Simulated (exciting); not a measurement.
Li2HfO3, space group C2/m, O K edge of atom 2, with 1 Li at 1.96 Å, 2 Hf at 2.10 Å and 2 Li at 2.10 Å (distorted trigonal bipyramidal, site symmetry m); the tensor is averaged over the atoms equivalent by symmetry. Method: exciting, all-electron LAPW+lo, LDA, exchange and screened direct term (singlet BSE), 3×3×4 shifted k points, 29 conduction bands, |G+q| up to 3 bohr⁻¹, full RPA screening with nempty = 54, Lorentzian half width 0.45 eV.

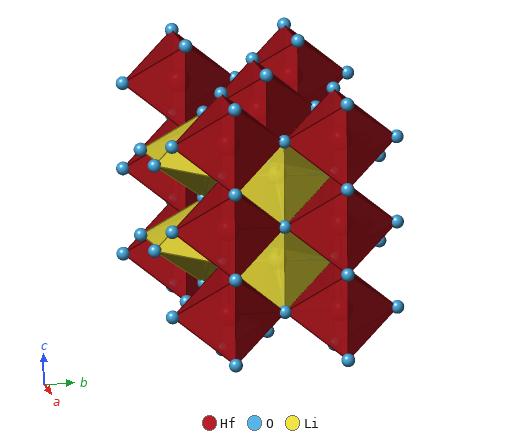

The structure (hafnium red, oxygen blue, lithium yellow). 1×1×2 conventional cells are drawn. Some periodic images of atoms are drawn too.

```
Hf O Li
1.0
     4.82065   -2.09637    0.00000
     4.82065    2.09637    0.00000
    -0.06918    0.00000    3.20721
Hf O Li
1 3 2
Direct
  0.00000 0.00000 0.00000
  0.14024 0.14024 0.50933
  0.50000 0.50000 0.00000
  0.85976 0.85976 0.49067
  0.34331 0.34331 0.49281
  0.65669 0.65669 0.50719
```

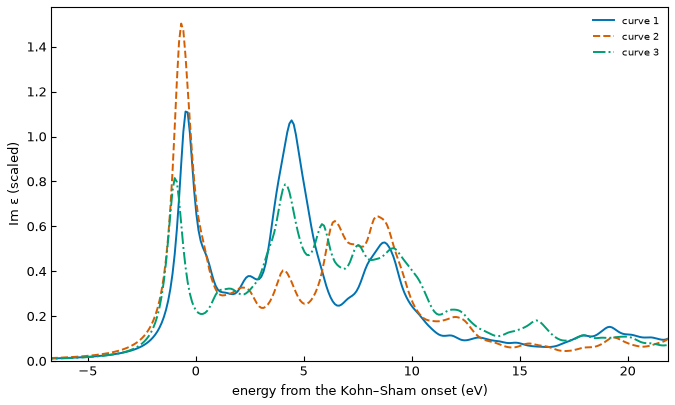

Energy from the Kohn–Sham onset, core level to the lowest empty state found on the meshes used; scaled to the maximum of the polarisation mean.

**Question.** The curves are the diagonal elements of Im ε for ε ∥ x, ∥ y and ∥ z. Which is which?

Curve 1: ε ∥ z, maxima -0.5 eV (1.11), 4.4 eV (1.07) and 8.8 eV (0.53); 2 lower ones aren't listed. Curve 2: ε ∥ y, maxima -0.7 eV (1.50), 6.4 eV (0.62) and 8.4 eV (0.64); 2 lower ones aren't listed. Curve 3: ε ∥ x, maxima -1.0 eV (0.81), 4.1 eV (0.79) and 5.8 eV (0.61); 5 lower ones aren't listed. A K edge probes the empty p states along ε, which follow the bonds' lengths and directions.

Measured cost of this study's runs, whether or not they are used above (exciting, LDA, LAPW, Li2HfO3, 6 atoms), on shared hosts:

| run | k-mesh | empty bands | hardware | runs | wall time |
| --- | --- | --- | --- | --- | --- |
| SCF | 4×4×4 | – | 4 MPI ranks of Arm Neoverse V1 | 2 | 96 s to 1.8 min each |
| core-level BSE | 3×3×4 | 29 | 4 MPI ranks of Arm Neoverse V1 | 1 | 16 min |
| core-level BSE, from stored matrix elements | 3×3×4 | 29 | 4 MPI ranks of Arm Neoverse V1 | 1 | 7.9 min |
| independent-particle core spectrum, from stored matrix elements | 3×3×4 | 29 | 4 threads of Arm Neoverse V1 | 1 | 3 s |
| core-level BSE without the direct term, from stored matrix elements | 3×3×4 | 29 | 4 threads of Arm Neoverse V1 | 1 | 7.5 s |
| core-level BSE without exchange, from stored matrix elements | 3×3×4 | 29 | 4 threads of Arm Neoverse V1 | 1 | 7.5 s |
| SCF (altered settings) | 4×4×4 | – | 4 MPI ranks of Arm Neoverse V1 | 1 | 81 s |
| core-level BSE (altered settings) | 3×3×4 | 29 | 4 MPI ranks of Arm Neoverse V1 | 1 | 7.6 min |

Each time is that of one step. Some steps read the files of earlier runs, which need not all be listed here.

[Banner, clock and machine lines of the logs are left out without a mark of their own.]

[Logs are printed without paths, hosts, clocks, repeated set-up lines and the standing remarks that a program may print on its own settings, such as how far it seeks lower states.]

[Hosts, paths, dates, database ids (printed as entryN), source tags and the programs' standing remarks are cut or masked in the printed files.]
